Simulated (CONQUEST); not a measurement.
ZrSe₂: band-structure run

- system: ZrSe₂ (slab, 12 atoms in the cell)
- method: Kohn-Sham DFT of a periodic cell, WC, PseudoDojo NC PBEsol, no spin polarisation (CONQUEST 1.3)

The structure derives from an entry of the Crystallography Open Database. It belongs to a series of runs on one base structure; here: the (0 0 1) slab of ZrSe2, cut from the database cell, not relaxed.

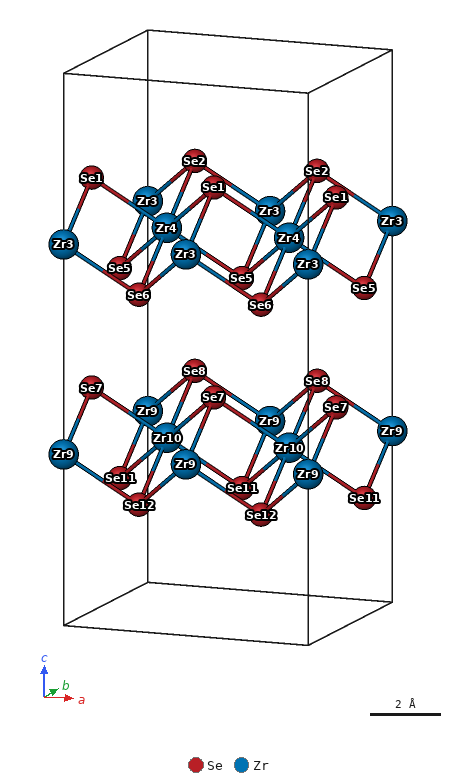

Figure 1. The input geometry (ball-and-stick view of the 2 × 1 repeat of the cell, with the vacuum cut short, seen slightly off an axis; atoms are numbered from 1 in the order of the input). An atom can appear more than once, as a periodic image.

**Key numbers**

| quantity | value |
| --- | --- |
| outcome | converged |
| electrons treated | 176 |
| gap on the band path | 0.38 eV |
| hardware | 1 thread of AMD EPYC (Zen 3), 24 GiB of memory available, shared host |
| wall time | 18 s |
| peak memory | 0.77 GiB |

**Remarks**

Further notes kept with the run: read_and_write: Functional in input file differs to pseudopotential but proceeding: 104 -116133. Points of doubt noted for this run: potential of other functional; small atomic basis.

**Input**
```
IO.Title ZrSe2
IO.Coordinates coords.dat
IO.FractionalAtomicCoords F
IO.Iprint 2
IO.Iprint_init 1
General.NumberOfSpecies 2
General.PseudopotentialType hamann
General.FunctionalType 104
General.DifferentFunctional T
AtomMove.TypeOfRun static
AtomMove.FullStress T
Grid.GridCutoff 100
DM.SolutionMethod diagon
Diag.MPMesh F
Diag.kT 0.00099223
minE.SCTolerance 1e-6
SC.MaxIters 100
SC.KerkerPreCondition T
SC.KerkerFactor 0.3
SC.LinearMixingFactor 0.3
minE.SelfConsistent F
General.LoadRho T
Diag.KspaceLines T
Diag.NumKptLines 12
Diag.NumKpts 10
IO.writeDOS T
%block ChemicalSpeciesLabel
1 78.960 Se
2 91.220 Zr
%endblock
%block Diag.KpointLines
0.000000 0.000000 0.000000
0.500000 0.000000 0.000000
0.500000 0.000000 0.000000
0.500000 0.500000 0.000000
0.500000 0.500000 0.000000
0.000000 0.500000 0.000000
0.000000 0.500000 0.000000
0.000000 0.000000 0.000000
0.000000 0.000000 0.000000
0.000000 0.000000 0.500000
0.000000 0.000000 0.500000
0.500000 0.000000 0.500000
0.500000 0.000000 0.500000
0.500000 0.500000 0.500000
0.500000 0.500000 0.500000
0.000000 0.500000 0.500000
0.000000 0.500000 0.500000
0.000000 0.000000 0.500000
0.000000 0.500000 0.000000
0.000000 0.500000 0.500000
0.500000 0.000000 0.500000
0.500000 0.000000 0.000000
0.500000 0.500000 0.000000
0.500000 0.500000 0.500000
%endblock
```

Launched with:
```bash
Conquest (self-consistent run, then this one in the same folder)
```

**What the program printed**
```
Simulation cell dimensions:     7.1772 a0 x    12.4312 a0 x    45.8977 a0

      Atomic coordinates (a0)
         Atom         X         Y         Z  Species
            1    0.0000    4.1437   31.7247        1
            2    3.5886   10.3594   31.7247        1
            3    0.0000    0.0000   28.7994        2
            4    3.5886    6.2156   28.7994        2
            5    0.0000    8.2875   25.8741        1
            6    3.5886    2.0719   25.8741        1
            7    0.0000    4.1437   20.0235        1
            8    3.5886   10.3594   20.0235        1
            9    0.0000    0.0000   17.0982        2
           10    3.5886    6.2156   17.0982        2
           11    0.0000    8.2875   14.1729        1
           12    3.5886    2.0719   14.1729        1
    Using
        This calculation includes non-local pseudopotentials,
         with a maximum core radius of      8.21534024

    Job title: ZrSe2
    Job to be run: static calculation

    Ground state search:
      Support functions represented with PAO basis
      1:1 PAO to SF mapping
      Non-spin-polarised electrons
      Solving for the K matrix using diagonalisation
      Using Fermi-Dirac smearing

    Integration grid size:     36 x   60 x  216

    Integration grid spacing:  0.199 a0 x 0.207 a0 x 0.212 a0

    Number of species:  2
    --------------------------------------------------------
    |   #  mass (au)  Charge (e)  SF Rad (a0)  NSF  Label  |
    --------------------------------------------------------
    |   1     78.960      16.000        6.587   14  Se     |
    |   2     91.220      12.000        8.500   13  Zr     |
    --------------------------------------------------------

    The functional used will be GGA WC

           radial cut-off to be used is taken to be max PAO cut-off radius for this species:    6.366323

           greatest ang. mom. for making density from PAOs:  2

           radial cut-off to be used is taken to be max PAO cut-off radius for this species:    8.215340

           greatest ang. mom. for making density from PAOs:  2
    Minimum blocs/proc is     7290. Maximum blocs/proc is     7290
    set_atom_dens: In set_atomic_density, electrons :     176.000000000000
 matrix_size & matrix_size_padH =          164         164

    Screened ion int: energy:    -883.977603537801 Ha

          Harris-Foulkes Energy            :     -1172.787282752787632 Ha
          GroundState Energy (E-(1/2)TS)   :     -1172.787286996437615 Ha
          Free Energy (E-TS)               :     -1172.787291240087598 Ha
          DFT Total Energy                 :     -1172.753498516319723 Ha
          Total number of electrons        :       176.000158292583791
      | Number of electrons      =       176.000158
      |* band energy as 2Tr[K.H] =      -226.186037711785872 Ha
      |  screened ion-ion energy =      -883.977603537801201 Ha
      |  Ha correction           =         1.085009529591872 Ha
      |  XC correction           =       -63.708651032792510 Ha
      | GS Energy as E-(1/2)TS   =     -1172.787286996437615 Ha
      | Free Energy as E-TS      =     -1172.787291240087598 Ha
      |* Harris-Foulkes energy   =     -1172.787282752787632 Ha
      |* DFT total energy        =     -1172.753498516319723 Ha
      |  estimated accuracy      =        -0.033784236467909 Ha
    get_E_and_F: Change in energy during last step of electronic optimisation:  0.00000E+00

    BIBLIOGRAPHY: Please consider citing the following references in the conquest.bib file

    CONQUEST:         Bowler2002pt, Miyazaki2004, Nakata2020
    Basis:            Bowler2019
    DM:               Bowler:2006xr
    Pseudopotentials: Hamann2013, Bowler2019
    XC functional:    Wu2006

    Warnings written to file Conquest_warnings; please check
```

**File coords.dat**
```
    7.1771761534     0.0000000000     0.0000000000
    0.0000000000    12.4312337502     0.0000000000
    0.0000000000     0.0000000000    45.8976681149
12
  0.0000000000   4.1437445792  31.7247221987 1 T T T
  3.5885880767  10.3593614543  31.7247221987 1 T T T
  0.0000000000   0.0000000000  28.7994261516 2 T T T
  3.5885880767   6.2156168751  28.7994261516 2 T T T
  0.0000000000   8.2874891709  25.8741301045 1 T T T
  3.5885880767   2.0718722958  25.8741301045 1 T T T
  0.0000000000   4.1437445792  20.0235380104 1 T T T
  3.5885880767  10.3593614543  20.0235380104 1 T T T
  0.0000000000   0.0000000000  17.0982419633 2 T T T
  3.5885880767   6.2156168751  17.0982419633 2 T T T
  0.0000000000   8.2874891709  14.1729459162 1 T T T
  3.5885880767   2.0718722958  14.1729459162 1 T T T
```
